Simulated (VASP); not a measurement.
# Band structure of CrB₂ by spin

CrB₂ in the hexagonal space group P6/mmm, a = 2.930 Å and c = 3.029 Å. Computed with r²SCAN in VASP (12 × 12 × 10 k-points). The cell of 3 atoms carries a moment of 1.94 μB. Zero is the Fermi level, the same for both spins.

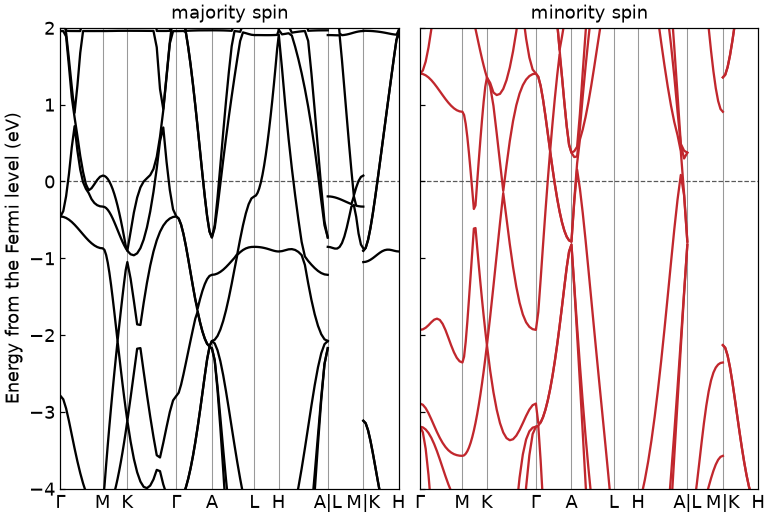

Three majority bands cross the Fermi level. Two minority bands cross the Fermi level. The bands are those of this one magnetic state; whether another order of the moments lies lower isn't tested here.

Run time: 76 s on 4 MPI ranks of AMD EPYC 9R45 (Zen 5), shared host (VASP, SCF and bands, r2SCAN, spin-polarised, CrB2, 3 atoms, k-mesh 12×12×10, cutoff 420 eV).
